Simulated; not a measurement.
# Geometry relaxation, with input and output: Ta₁₆Si (part 1 of 3)

Ta₁₆Si (slab, 17 atoms in the cell), computed with DFT PBE, scalar-relativistic, plane waves, PAW, PAW set soft_1, no spin polarisation.

The structure derives from an entry of the Crystallography Open Database. The input holds or restrains some coordinates. Forces given for the steps count only the free coordinates. Figures and captions count atoms from 1; the log counts them from 0 in places.

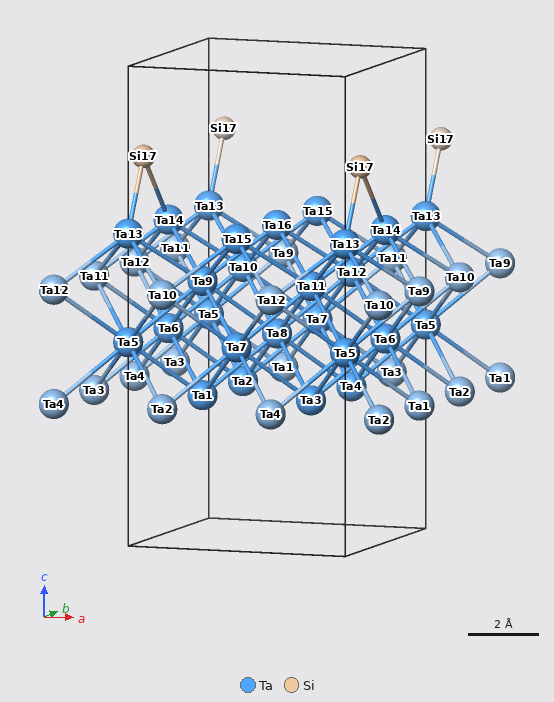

*The input geometry (ball-and-stick view of the cell of the calculation, with the vacuum cut short, seen slightly off an axis; neighbours outside the cell are drawn fainter; atoms are numbered from 1 in the order of the input). An atom can appear more than once, as a periodic image.*

## The input
```yaml
crystal:
  lattice:
    - [6.6379342679, 0.0, 0.0]
    - [0.0, 6.6379342679, 0.0]
    - [0.0, 0.0, 20.2996559574]
  atoms:
    - { symbol: Ta, position: [0.25, 0.25, 0.1970476745] }
    - { symbol: Ta, position: [0.25, 0.75, 0.1970476745] }
    - { symbol: Ta, position: [0.75, 0.25, 0.1970476745] }
    - { symbol: Ta, position: [0.75, 0.75, 0.1970476745] }
    - { symbol: Ta, position: [0.0, 0.0, 0.278797019] }
    - { symbol: Ta, position: [0.0, 0.5, 0.278797019] }
    - { symbol: Ta, position: [0.5, 0.0, 0.278797019] }
    - { symbol: Ta, position: [0.5, 0.5, 0.278797019] }
    - { symbol: Ta, position: [0.25, 0.25, 0.3599139064] }
    - { symbol: Ta, position: [0.25, 0.75, 0.3599139064] }
    - { symbol: Ta, position: [0.75, 0.25, 0.3599139064] }
    - { symbol: Ta, position: [0.75, 0.75, 0.3599139064] }
    - { symbol: Ta, position: [0.0, 0.0, 0.4334879357] }
    - { symbol: Ta, position: [0.0, 0.5, 0.4334879357] }
    - { symbol: Ta, position: [0.5, 0.0, 0.4334879357] }
    - { symbol: Ta, position: [0.5, 0.5, 0.4334879357] }
    - { symbol: Si, position: [0.0, 0.1875, 0.5361738446] }
basis:
  ecutwfc: 420
kpoints:
  mp_grid: { grid: [4, 4, 1] }
hamiltonian:
  xc: pbe
  pseudopotentials: { kind: paw, paw: { folder: soft_1 } }
scf:
  occupations: { method: gaussian, width: 0.1 }
output:
  forces: true
  eigenvalues: true
  write_density: true
  write_potential: true
  elf: true
  volumetric_format: npy
relax:
  adjacent_minimum: "off"
  f_tol: 0.025
  max_steps: 16
  constraints:
    - { sites: [0, 1, 2, 3, 4, 5, 6, 7, 8, 9, 10, 11, 12, 13, 14, 15] }
    - { sites: [16], fix: xy }
efield:
  axis: 3
  dipole_correction: true
  ramp_width: 0.04
```

Run on 8 threads of Arm Neoverse N1, 98 GiB of memory available, shared host.

Launch command:
```bash
dft run input.yaml --threads 8 --pin off --max-ram 22528MiB --backend cpu --events-out ev --progress --plain --runs-dir out
```

## The program's output
```
Engine: dft, aarch64-unknown-linux-gnu
Pseudopotentials: kind: paw
Pseudopotential: Ta, paw, valence charge 13, recommended cutoff 420 eV (normal), [file]
Pseudopotential: Si, paw, valence charge 4, recommended cutoff 420 eV (normal), [file]
Functional definition: PBE
  parameter kappa = 0.804
  parameter beta = 0.06672455060314922
  exchange = pbe_x(kappa = kappa, mu = beta*pi^2/3)
  correlation = pbe_c(beta = beta)
Crystal: 17 atoms, lattice volume = 894.447 Å³
Basis set: ecut = 420 eV, 17475 PW (Γ), exchange–correlation on 90×90×288 points (8 copies of the dense FFT grid, shifted against one another)
Bands: 128, of which v1, the nominal top of the filled ones, is band 106 counted from 1 (105 counted from 0)
Symmetry: 2 space group operations
Space group: Pm (ITA 6), of the structure as read, at distance tolerance 9.6e-5 Å
k-points: 9 of 16 (time reversal used)
Non-local potential: Ta, projectors of the file, l = 0: 3, l = 1: 2, l = 2: 2, l = 3: 1
Non-local potential: Si, projectors of the file, l = 0: 2, l = 1: 2, l = 2: 1
PAW form: soft (Blöchl's): semilocal exchange-correlation on the pseudo side does not see the compensation charge
PAW one-centre angular grid: Ta, 590 points (default); XC on 64 Gauss nodes
PAW one-centre angular grid: Si, 110 points (default); XC on 64 Gauss nodes
Initial density: superposition of atomic densities (neutral atoms: chi_scale 0, normalization atom)
Initial wavefunctions: pseudopotential atomic-orbital guess
Functional: x = pbe(κ = 0.804, μ = 0.2195149727645171), c = pbe(β = 0.06672455060314922)
SCF iter   1: F=—  HF=-159568.928471 eV  |F-HF|=—  |Δ(HF+E_count)|=         —  Δρ=4.60e-2  dr2=1.84e2  ethr=3.10e-3  p=0.000 e·Å  D=1.59e-7 V/Å  ΔV_dip=-0.00 eV  dr2_dipole=3.46e0  V_vac-E_F(+/−)=6.78/6.78 eV  ⟨swp⟩=10.0  Hψ=5970  notcnv=0
efield: sawtooth ramp at fractional position 0.8466 (placed from the atoms, in the widest stretch of the axis that holds none; the zero of the levels goes with the place), width 0.0400; the density the first Hamiltonian is built on has a dipole p = 0.000 e·Å; the dipole correction subtracts the counter field D = 1.59e-7 V/Å, which shifts the + side's vacuum level by -0.00 eV against the − side's; the planar-averaged density in the ramp window peaks in size at 2.4e-6 e/Å³
preconditioner: auto → LDOS  [metal: Δε(μ)=0.024 eV  Ē_g=4.230 eV  σ=0.100 eV  W_gap=0.13  n_scr=160 (ndim 8)  ℏωp=11.4 eV  f_vac=0.528  D(μ)=17.73/eV (n_scr^D=96)  β→1.0]
SCF iter   2: F=—  HF=-159584.823462 eV  |F-HF|=—  |Δ(HF+E_count)|=    1.59e1  Δρ=7.21e-2  dr2=1.12e3  ethr=3.10e-3  p=-1.660 e·Å  D=-3.36e-1 V/Å  ΔV_dip=6.82 eV  dr2_dipole=5.41e2  V_vac-E_F(+/−)=5.13/-1.69 eV  ⟨swp⟩=14.1  Hψ=8058  notcnv=0  defer=71  recentre
SCF iter   3: F=—  HF=-159556.388554 eV  |F-HF|=—  |Δ(HF+E_count)|=    2.84e1  Δρ=2.73e-2  dr2=6.82e1  ethr=3.10e-3  p=-0.129 e·Å  D=-2.62e-2 V/Å  ΔV_dip=0.53 eV  dr2_dipole=6.77e0  V_vac-E_F(+/−)=5.99/5.48 eV  ⟨swp⟩=8.0  Hψ=4351  notcnv=0  defer=76
SCF iter   4: F=—  HF=-159551.862425 eV  |F-HF|=—  |Δ(HF+E_count)|=    4.53e0  Δρ=5.12e-3  dr2=2.65e0  ethr=3.10e-3  p=0.590 e·Å  D=1.19e-1 V/Å  ΔV_dip=-2.42 eV  dr2_dipole=1.66e0  V_vac-E_F(+/−)=4.92/7.31 eV  ⟨swp⟩=5.3  Hψ=2349  notcnv=0  defer=81
SCF iter   5: F=—  HF=-159551.526112 eV  |F-HF|=—  |Δ(HF+E_count)|=   3.36e-1  Δρ=2.42e-3  dr2=3.90e-1  ethr=1.25e-3  p=0.266 e·Å  D=5.38e-2 V/Å  ΔV_dip=-1.09 eV  dr2_dipole=2.14e-1  V_vac-E_F(+/−)=4.81/5.89 eV  ⟨swp⟩=3.1  Hψ=1547  notcnv=0  defer=80
SCF iter   6: F=—  HF=-159551.463119 eV  |F-HF|=—  |Δ(HF+E_count)|=   6.30e-2  Δρ=1.52e-3  dr2=1.03e-1  ethr=1.84e-4  p=-0.171 e·Å  D=-3.45e-2 V/Å  ΔV_dip=0.70 eV  dr2_dipole=2.95e-2  V_vac-E_F(+/−)=4.60/3.90 eV  ⟨swp⟩=5.6  Hψ=2084  notcnv=0  defer=76
SCF iter   7: F=—  HF=-159551.458172 eV  |F-HF|=—  |Δ(HF+E_count)|=   4.95e-3  Δρ=5.20e-4  dr2=6.87e-2  ethr=4.86e-5  p=-0.237 e·Å  D=-4.79e-2 V/Å  ΔV_dip=0.97 eV  dr2_dipole=4.42e-2  V_vac-E_F(+/−)=4.54/3.57 eV  ⟨swp⟩=2.4  Hψ=1578  notcnv=0  defer=71
SCF iter   8: F=—  HF=-159551.451943 eV  |F-HF|=—  |Δ(HF+E_count)|=   6.23e-3  Δρ=2.49e-4  dr2=1.51e-2  ethr=3.24e-5  p=-0.181 e·Å  D=-3.66e-2 V/Å  ΔV_dip=0.74 eV  dr2_dipole=8.04e-3  V_vac-E_F(+/−)=4.54/3.79 eV  ⟨swp⟩=1.9  Hψ=1147  notcnv=0  defer=71
SCF iter   9: F=—  HF=-159551.451328 eV  |F-HF|=—  |Δ(HF+E_count)|=   6.14e-4  Δρ=8.27e-5  dr2=7.17e-4  ethr=7.11e-6  p=-0.148 e·Å  D=-3.00e-2 V/Å  ΔV_dip=0.61 eV  dr2_dipole=4.20e-4  V_vac-E_F(+/−)=4.53/3.92 eV  ⟨swp⟩=2.1  Hψ=1374  notcnv=0  defer=71
SCF iter  10: F=—  HF=-159551.451951 eV  |F-HF|=—  |Δ(HF+E_count)|=   6.23e-4  Δρ=3.85e-5  dr2=6.62e-5  ethr=3.38e-7  p=-0.128 e·Å  D=-2.59e-2 V/Å  ΔV_dip=0.53 eV  dr2_dipole=1.29e-5  V_vac-E_F(+/−)=4.53/4.01 eV  ⟨swp⟩=3.6  Hψ=1674  notcnv=0  defer=71
SCF iter  11: F=-159551.451952 eV  HF=-159551.451957 eV  |F-HF|=4.89e-6  |Δ(HF+E_count)|=   5.29e-6  Δρ=1.51e-5  dr2=7.73e-6  ethr=7.37e-9  p=-0.126 e·Å  D=-2.56e-2 V/Å  ΔV_dip=0.52 eV  dr2_dipole=1.80e-8  V_vac-E_F(+/−)=4.53/4.01 eV  ⟨swp⟩=33.2  Hψ=15119  notcnv=0
WARN: efield: at this solve's end the planar-averaged density reaches 1.05e-5 e/Å³ inside the ramp window [0.7973, 0.9359] (bound 1e-5 e/Å³), and -1.34e-6 e/Å³ on another of its planes; the window's nearer edge stands 5.30 Å from this solve's nearest atom along the axis. Its work functions, free energy, forces, stress, dipole, levels and responses can be off, and this figure does not tell by how much. A short vacuum, a low `basis.ecutwfc` or `basis.ecutrho_ratio` and negative occupations (`scf.occupations.method`) can put density there. See the manual's quickstart, § The vacuum guard
SCF 1 converged in 11 iterations: F = -159551.451952 eV  dr2 = 7.73e-6
  greatest PAW one-centre occupation: 0.999 electrons in one spin orbital (limit 2), on the Ta atom at site 5 (counted from 0), in its partial waves of l = 0
relax step   1: F+E_penalty+E_count = -159551.45195163 eV  Δ(F+E_penalty+E_count) = +0.000e0 eV  max|allowed force component| = 4.460e-1 eV/Å  Δτ_max = 0.0000 Å  (11 SCF iters, dr2 threshold 1.56e-5 eV, accepted)
Initial density: handed on by an earlier stage of this run
Initial wavefunctions: those handed on with the density
iter 1 solved again at ethr=3.86e-5 eV; its pass at ethr=3.10e-3 eV (dr2=8.19e-2 eV) is discarded
SCF iter   1: F=—  HF=-159551.469946 eV  |F-HF|=—  |Δ(HF+E_count)|=         —  Δρ=1.32e-3  dr2=8.76e-2  ethr=3.86e-5  p=-0.126 e·Å  D=-2.56e-2 V/Å  ΔV_dip=0.52 eV  dr2_dipole=1.62e-2  V_vac-E_F(+/−)=4.54/4.02 eV  ⟨swp⟩=2.0  Hψ=2878  notcnv=0  defer=43
efield: sawtooth ramp at fractional position 0.8466 (handed on by an earlier solve), width 0.0400; the density the first Hamiltonian is built on has a dipole p = -0.126 e·Å; the dipole correction subtracts the counter field D = -2.56e-2 V/Å, which shifts the + side's vacuum level by +0.52 eV against the − side's; the planar-averaged density in the ramp window peaks in size at 1.0e-5 e/Å³
preconditioner: auto → LDOS  [metal: Δε(μ)=0.025 eV  Ē_g=3.326 eV  σ=0.100 eV  W_gap=0.14  n_scr=160 (ndim 8)  ℏωp=11.4 eV  f_vac=0.533  D(μ)=16.93/eV (n_scr^D=90)  β→1.0]
SCF iter   2: F=—  HF=-159551.463289 eV  |F-HF|=—  |Δ(HF+E_count)|=   6.66e-3  Δρ=5.03e-4  dr2=3.35e-3  ethr=3.86e-5  p=-0.122 e·Å  D=-2.46e-2 V/Å  ΔV_dip=0.50 eV  dr2_dipole=2.35e-5  V_vac-E_F(+/−)=4.51/4.01 eV  ⟨swp⟩=2.0  Hψ=1475  notcnv=0  defer=43
SCF iter   3: F=—  HF=-159551.463222 eV  |F-HF|=—  |Δ(HF+E_count)|=   6.69e-5  Δρ=2.51e-4  dr2=1.56e-3  ethr=1.58e-6  p=-0.122 e·Å  D=-2.47e-2 V/Å  ΔV_dip=0.50 eV  dr2_dipole=2.11e-6  V_vac-E_F(+/−)=4.51/4.01 eV  ⟨swp⟩=3.0  Hψ=2396  notcnv=0  defer=43
SCF iter   4: F=—  HF=-159551.462943 eV  |F-HF|=—  |Δ(HF+E_count)|=   2.79e-4  Δρ=1.06e-4  dr2=3.47e-4  ethr=7.37e-7  p=-0.120 e·Å  D=-2.43e-2 V/Å  ΔV_dip=0.49 eV  dr2_dipole=5.63e-6  V_vac-E_F(+/−)=4.51/4.01 eV  ⟨swp⟩=2.0  Hψ=1717  notcnv=0  defer=43
SCF iter   5: F=—  HF=-159551.462894 eV  |F-HF|=—  |Δ(HF+E_count)|=   4.82e-5  Δρ=2.82e-5  dr2=2.58e-5  ethr=1.64e-7  p=-0.119 e·Å  D=-2.41e-2 V/Å  ΔV_dip=0.49 eV  dr2_dipole=2.99e-7  V_vac-E_F(+/−)=4.50/4.01 eV  ⟨swp⟩=2.8  Hψ=1503  notcnv=0  defer=43
SCF iter   6: F=-159551.462890 eV  HF=-159551.462891 eV  |F-HF|=5.62e-7  |Δ(HF+E_count)|=   3.62e-6  Δρ=5.40e-6  dr2=9.53e-7  ethr=5.86e-9  p=-0.119 e·Å  D=-2.40e-2 V/Å  ΔV_dip=0.49 eV  dr2_dipole=5.15e-8  V_vac-E_F(+/−)=4.50/4.01 eV  ⟨swp⟩=23.1  Hψ=11379  notcnv=0
WARN: efield: at this solve's end the planar-averaged density reaches 1.05e-5 e/Å³ inside the ramp window [0.7973, 0.9359] (bound 1e-5 e/Å³), and -1.32e-6 e/Å³ on another of its planes; the window's nearer edge stands 5.30 Å from this solve's nearest atom along the axis. Its work functions, free energy, forces, stress, dipole, levels and responses can be off, and this figure does not tell by how much. A short vacuum, a low `basis.ecutwfc` or `basis.ecutrho_ratio` and negative occupations (`scf.occupations.method`) can put density there. See the manual's quickstart, § The vacuum guard
SCF 2 converged in 6 iterations: F = -159551.462890 eV  dr2 = 9.53e-7
relax step   2: F+E_penalty+E_count = -159551.46289019 eV  Δ(F+E_penalty+E_count) = -1.094e-2 eV  max|allowed force component| = 1.399e-1 eV/Å  Δτ_max = 0.0671 Å  (6 SCF iters, dr2 threshold 1.24e-5 eV, accepted)
```
